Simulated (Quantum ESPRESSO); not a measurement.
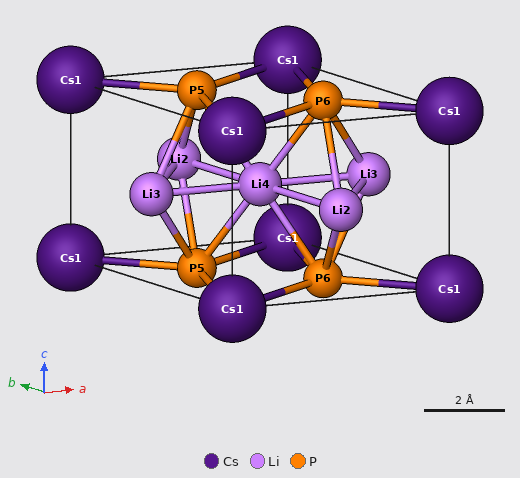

**Figure 1.** The input geometry (ball-and-stick view of the cell of the calculation, seen at an oblique angle; atoms are numbered from 1 in the order of the input). An atom can appear more than once, as a periodic image.

# Run report: CsLi3P2, band-structure run (part 1 of 2)

- system: CsLi3P2 (P6/mmm, 6 atoms in the cell)
- method: Kohn-Sham DFT of a periodic cell, PBE with D3(BJ), PseudoDojo 0.4.1 SR LDA stringent, no spin polarisation (Quantum ESPRESSO 7.5)

The structure was made by swapping elements on the sites of another compound; it need not be a known phase.

Input:
```
&CONTROL
  calculation = 'scf'
  prefix = 'pwscf'
  outdir = './tmp'
  pseudo_dir = './pseudo'
  tprnfor = .true.
  tstress = .true.
  disk_io = 'low'
/
&SYSTEM
  ibrav = 0
  nat = 6
  ntyp = 3
  ecutwfc = 96
  nbnd = 21
  input_dft = 'pbe'
  occupations = 'smearing'
  smearing = 'mv'
  degauss = 0.00367493
  vdw_corr = 'grimme-d3'
  dftd3_version = 4
/
&ELECTRONS
  conv_thr = 1.2d-09
  electron_maxstep = 120
  mixing_beta = 0.5
/
ATOMIC_SPECIES
Cs   132.9055 Cs.upf
Li     6.9400 Li.upf
P     30.9738 P.upf
CELL_PARAMETERS angstrom
   5.6421615400    0.0000000000    0.0000000000
  -2.8210807700    4.8862552200    0.0000000000
   0.0000000000    0.0000000000    4.7016112600
ATOMIC_POSITIONS crystal
Cs     0.0000000000    0.0000000000    0.0000000000
Li     0.5000000000    0.0000000000    0.5000000000
Li     0.0000000000    0.5000000000    0.5000000000
Li     0.5000000000    0.5000000000    0.5000000000
P      0.3333333300    0.6666666700    0.0000000000
P      0.6666666700    0.3333333300    0.0000000000
K_POINTS automatic
6 6 6 0 0 0
```

File bands.in:
```
&CONTROL
  calculation = 'bands'
  prefix = 'pwscf'
  outdir = './tmp'
  pseudo_dir = './pseudo'
  disk_io = 'low'
  verbosity = 'high'
/
&SYSTEM
  ibrav = 0
  nat = 6
  ntyp = 3
  ecutwfc = 96
  nbnd = 21
  input_dft = 'pbe'
  occupations = 'smearing'
  smearing = 'mv'
  degauss = 0.00367493
  vdw_corr = 'grimme-d3'
  dftd3_version = 4
/
&ELECTRONS
  conv_thr = 1d-08
  electron_maxstep = 120
  mixing_beta = 0.5
  diago_full_acc = .true.
/
ATOMIC_SPECIES
Cs   132.9055 Cs.upf
Li     6.9400 Li.upf
P     30.9738 P.upf
CELL_PARAMETERS angstrom
   5.6421615400    0.0000000000    0.0000000000
  -2.8210807700    4.8862552200    0.0000000000
   0.0000000000    0.0000000000    4.7016112600
ATOMIC_POSITIONS crystal
Cs     0.0000000000    0.0000000000    0.0000000000
Li     0.5000000000    0.0000000000    0.5000000000
Li     0.0000000000    0.5000000000    0.5000000000
Li     0.5000000000    0.5000000000    0.5000000000
P      0.3333333300    0.6666666700    0.0000000000
P      0.6666666700    0.3333333300    0.0000000000
K_POINTS crystal
60
 0.0000000000  0.0000000000  0.0000000000 1
 0.0833333333  0.0000000000  0.0000000000 1
 0.1666666667  0.0000000000  0.0000000000 1
 0.2500000000  0.0000000000  0.0000000000 1
 0.3333333333  0.0000000000  0.0000000000 1
 0.4166666667  0.0000000000  0.0000000000 1
 0.5000000000  0.0000000000  0.0000000000 1
 0.4444444444  0.1111111111  0.0000000000 1
 0.3888888889  0.2222222222  0.0000000000 1
 0.3333333333  0.3333333333  0.0000000000 1
 0.2857142857  0.2857142857  0.0000000000 1
 0.2380952381  0.2380952381  0.0000000000 1
 0.1904761905  0.1904761905  0.0000000000 1
 0.1428571429  0.1428571429  0.0000000000 1
 0.0952380952  0.0952380952  0.0000000000 1
 0.0476190476  0.0476190476  0.0000000000 1
 0.0000000000  0.0000000000  0.0000000000 1
 0.0000000000  0.0000000000  0.0714285714 1
 0.0000000000  0.0000000000  0.1428571429 1
 0.0000000000  0.0000000000  0.2142857143 1
 0.0000000000  0.0000000000  0.2857142857 1
 0.0000000000  0.0000000000  0.3571428571 1
 0.0000000000  0.0000000000  0.4285714286 1
 0.0000000000  0.0000000000  0.5000000000 1
 0.0714285714  0.0000000000  0.5000000000 1
 0.1428571429  0.0000000000  0.5000000000 1
 0.2142857143  0.0000000000  0.5000000000 1
 0.2857142857  0.0000000000  0.5000000000 1
 0.3571428571  0.0000000000  0.5000000000 1
 0.4285714286  0.0000000000  0.5000000000 1
 0.5000000000  0.0000000000  0.5000000000 1
 0.4583333333  0.0833333333  0.5000000000 1
 0.4166666667  0.1666666667  0.5000000000 1
 0.3750000000  0.2500000000  0.5000000000 1
 0.3333333333  0.3333333333  0.5000000000 1
 0.2916666667  0.2916666667  0.5000000000 1
 0.2500000000  0.2500000000  0.5000000000 1
 0.2083333333  0.2083333333  0.5000000000 1
 0.1666666667  0.1666666667  0.5000000000 1
 0.1250000000  0.1250000000  0.5000000000 1
 0.0833333333  0.0833333333  0.5000000000 1
 0.0416666667  0.0416666667  0.5000000000 1
 0.0000000000  0.0000000000  0.5000000000 1
 0.5000000000  0.0000000000  0.5000000000 1
 0.5000000000  0.0000000000  0.4375000000 1
 0.5000000000  0.0000000000  0.3750000000 1
 0.5000000000  0.0000000000  0.3125000000 1
 0.5000000000  0.0000000000  0.2500000000 1
 0.5000000000  0.0000000000  0.1875000000 1
 0.5000000000  0.0000000000  0.1250000000 1
 0.5000000000  0.0000000000  0.0625000000 1
 0.5000000000  0.0000000000  0.0000000000 1
 0.3333333333  0.3333333333  0.0000000000 1
 0.3333333333  0.3333333333  0.0714285714 1
 0.3333333333  0.3333333333  0.1428571429 1
 0.3333333333  0.3333333333  0.2142857143 1
 0.3333333333  0.3333333333  0.2857142857 1
 0.3333333333  0.3333333333  0.3571428571 1
 0.3333333333  0.3333333333  0.4285714286 1
 0.3333333333  0.3333333333  0.5000000000 1
```

Hardware: 1 thread of Intel Xeon (Granite Rapids), 16 GiB of memory available, shared host.

Run as:
```bash
OMP_NUM_THREADS=1 pw.x -in pw.in > pw.out
OMP_NUM_THREADS=1 pw.x -in bands.in > bands.out
```

The program's output:
```
This program is part of the open-source Quantum ESPRESSO suite
     for quantum simulation of materials; please cite
         "P. Giannozzi et al., J. Phys.:Condens. Matter 21 395502 (2009);
         "P. Giannozzi et al., J. Phys.:Condens. Matter 29 465901 (2017);
         "P. Giannozzi et al., J. Chem. Phys. 152 154105 (2020);
          URL
     in publications or presentations arising from this work. More details at

     IMPORTANT: XC functional enforced from input :
     Exchange-correlation= PBE
                           (   1   4   3   4   0   0   0)
     Any further DFT definition will be discarded
     Please, verify this is what you really want

     Message from routine setup:
     using ibrav=0 with symmetry is DISCOURAGED, use correct ibrav instead

     G-vector sticks info
     --------------------
     sticks:   dense  smooth     PW     G-vecs:    dense   smooth      PW
     Sum        3013    3013    847               111043   111043   16259

     Using Slab Decomposition

     bravais-lattice index     =            0
     lattice parameter (alat)  =      10.6621  a.u.
     unit-cell volume          =     874.7118 (a.u.)^3
     number of atoms/cell      =            6
     number of atomic types    =            3
     number of electrons       =        28.00
     number of Kohn-Sham states=           21
     kinetic-energy cutoff     =      96.0000  Ry
     charge density cutoff     =     384.0000  Ry
     scf convergence threshold =      1.2E-09
     mixing beta               =       0.5000
     number of iterations used =            8  plain     mixing
     Exchange-correlation= PBE
                           (   1   4   3   4   0   0   0)

     celldm(1)=  10.662140  celldm(2)=   0.000000  celldm(3)=   0.000000
     celldm(4)=   0.000000  celldm(5)=   0.000000  celldm(6)=   0.000000

     crystal axes: (cart. coord. in units of alat)
               a(1) = (   1.000000   0.000000   0.000000 )
               a(2) = (  -0.500000   0.866025   0.000000 )
               a(3) = (   0.000000   0.000000   0.833300 )

     reciprocal axes: (cart. coord. in units 2 pi/alat)
               b(1) = (  1.000000  0.577350 -0.000000 )
               b(2) = (  0.000000  1.154701  0.000000 )
               b(3) = (  0.000000 -0.000000  1.200048 )

     PseudoPot. # 1 for Cs read from file:
     Cs.upf
     Pseudo is Norm-conserving + core correction, Zval =  9.0
     Generated using ONCVPSP code by D. R. Hamann
     Using radial grid of 2328 points,  8 beta functions with:
                l(1) =   0
                l(2) =   0
                l(3) =   1
                l(4) =   1
                l(5) =   2
                l(6) =   2
                l(7) =   3
                l(8) =   3

     PseudoPot. # 2 for Li read from file:
     Li.upf
     Pseudo is Norm-conserving, Zval =  3.0
     Generated using ONCVPSP code by D. R. Hamann
     Using radial grid of 1944 points,  4 beta functions with:
                l(1) =   0
                l(2) =   0
                l(3) =   1
                l(4) =   1

     PseudoPot. # 3 for P  read from file:
     P.upf
     Pseudo is Norm-conserving + core correction, Zval =  5.0
     Generated using ONCVPSP code by D. R. Hamann
     Using radial grid of 1298 points,  6 beta functions with:
                l(1) =   0
                l(2) =   0
                l(3) =   1
                l(4) =   1
                l(5) =   2
                l(6) =   2

     atomic species   valence    mass     pseudopotential
     Cs                9.00   132.90550     Cs( 1.00)
     Li                3.00     6.94000     Li( 1.00)
     P                 5.00    30.97380     P ( 1.00)

     24 Sym. Ops., with inversion, found

   Cartesian axes

     site n.     atom                  positions (alat units)
         1        Cs     tau(   1) = (   0.0000000   0.0000000   0.0000000  )
         2        Li     tau(   2) = (   0.5000000   0.0000000   0.4166498  )
         3        Li     tau(   3) = (  -0.2500000   0.4330127   0.4166498  )
         4        Li     tau(   4) = (   0.2500000   0.4330127   0.4166498  )
         5        P      tau(   5) = (  -0.0000000   0.5773503   0.0000000  )
         6        P      tau(   6) = (   0.5000000   0.2886751   0.0000000  )

     --------------------------------------------
     DFT-D3 Dispersion Correction (3-body terms):
     --------------------------------------------
       Reference C6 values for interpolation:

         atom   Coordination number   C6
         Li         0.000          2326.89
         Li         0.987           170.64
         P          0.000           383.38
         P          0.995           361.25
         P          2.010           351.11
         P          2.986           303.38
         Cs         0.000         18661.46
         Cs         0.991          1298.18

       Values used:

         atom   Coordination number  R0_AB[au]  C6      C8
         Cs        23.165            4.778   1298.18 473131.84
         Li        10.731            3.303    170.64  12899.87
         Li        10.731            3.303    170.64  12899.87
         Li        10.731            3.303    170.64  12899.87
         P          8.219            3.309    303.38  16807.02
         P          8.219            3.309    303.38  16807.02

         Molecular C6 ( Ry / a.u.^6 ) =     11850.02

     number of k points=    28  Marzari-Vanderbilt smearing, width (Ry)=  0.0037
                       cart. coord. in units 2pi/alat
        k(    1) = (   0.0000000   0.0000000   0.0000000), wk =   0.0092593
        k(    2) = (   0.0000000   0.0000000   0.2000081), wk =   0.0185185
        k(    3) = (   0.0000000   0.0000000   0.4000162), wk =   0.0185185
        k(    4) = (   0.0000000   0.0000000  -0.6000242), wk =   0.0092593
        k(    5) = (   0.0000000   0.1924501   0.0000000), wk =   0.0555556
        k(    6) = (   0.0000000   0.1924501   0.2000081), wk =   0.1111111
        k(    7) = (   0.0000000   0.1924501   0.4000162), wk =   0.1111111
        k(    8) = (   0.0000000   0.1924501  -0.6000242), wk =   0.0555556
        k(    9) = (   0.0000000   0.3849002   0.0000000), wk =   0.0555556
        k(   10) = (   0.0000000   0.3849002   0.2000081), wk =   0.1111111
        k(   11) = (   0.0000000   0.3849002   0.4000162), wk =   0.1111111
        k(   12) = (   0.0000000   0.3849002  -0.6000242), wk =   0.0555556
        k(   13) = (   0.0000000  -0.5773503   0.0000000), wk =   0.0277778
        k(   14) = (   0.0000000  -0.5773503   0.2000081), wk =   0.0555556
        k(   15) = (   0.0000000  -0.5773503   0.4000162), wk =   0.0555556
        k(   16) = (   0.0000000  -0.5773503  -0.6000242), wk =   0.0277778
        k(   17) = (   0.1666667   0.2886751   0.0000000), wk =   0.0555556
        k(   18) = (   0.1666667   0.2886751   0.2000081), wk =   0.1111111
        k(   19) = (   0.1666667   0.2886751   0.4000162), wk =   0.1111111
        k(   20) = (   0.1666667   0.2886751  -0.6000242), wk =   0.0555556
        k(   21) = (   0.1666667   0.4811252   0.0000000), wk =   0.1111111
        k(   22) = (   0.1666667   0.4811252   0.2000081), wk =   0.2222222
        k(   23) = (   0.1666667   0.4811252   0.4000162), wk =   0.2222222
        k(   24) = (   0.1666667   0.4811252  -0.6000242), wk =   0.1111111
        k(   25) = (   0.3333333   0.5773503   0.0000000), wk =   0.0185185
        k(   26) = (   0.3333333   0.5773503   0.2000081), wk =   0.0370370
        k(   27) = (   0.3333333   0.5773503   0.4000162), wk =   0.0370370
        k(   28) = (   0.3333333   0.5773503  -0.6000242), wk =   0.0185185

     Dense  grid:   111043 G-vectors     FFT dimensions: (  72,  72,  60)

     Initial potential from superposition of free atoms

     starting charge      27.9549, renormalised to      28.0000
     Starting wfcs are   19 randomized atomic wfcs +    2 random wfcs

     Self-consistent Calculation

     iteration #  1     ecut=    96.00 Ry     beta= 0.50
     Davidson diagonalization with overlap
     ethr =  1.00E-02,  avg # of iterations =  6.8

     total energy              =    -118.76642983 Ry
     estimated scf accuracy    <       0.29763867 Ry

     iteration #  2     ecut=    96.00 Ry     beta= 0.50
     Davidson diagonalization with overlap
     ethr =  1.06E-03,  avg # of iterations =  3.5

     total energy              =    -118.84144340 Ry
     estimated scf accuracy    <       0.08895390 Ry

     iteration #  3     ecut=    96.00 Ry     beta= 0.50
     Davidson diagonalization with overlap
     ethr =  3.18E-04,  avg # of iterations =  3.6

     total energy              =    -118.85591659 Ry
     estimated scf accuracy    <       0.00535177 Ry

     iteration #  4     ecut=    96.00 Ry     beta= 0.50
     Davidson diagonalization with overlap
     ethr =  1.91E-05,  avg # of iterations =  8.3

     total energy              =    -118.85676537 Ry
     estimated scf accuracy    <       0.00050898 Ry
```

Run time: the PBE+D3(BJ) band structure behind this (6 atoms in its input) took 5.3 min on one thread of Intel Xeon 6975P-C (Granite Rapids). The machine was shared with other jobs, which can slow a run.
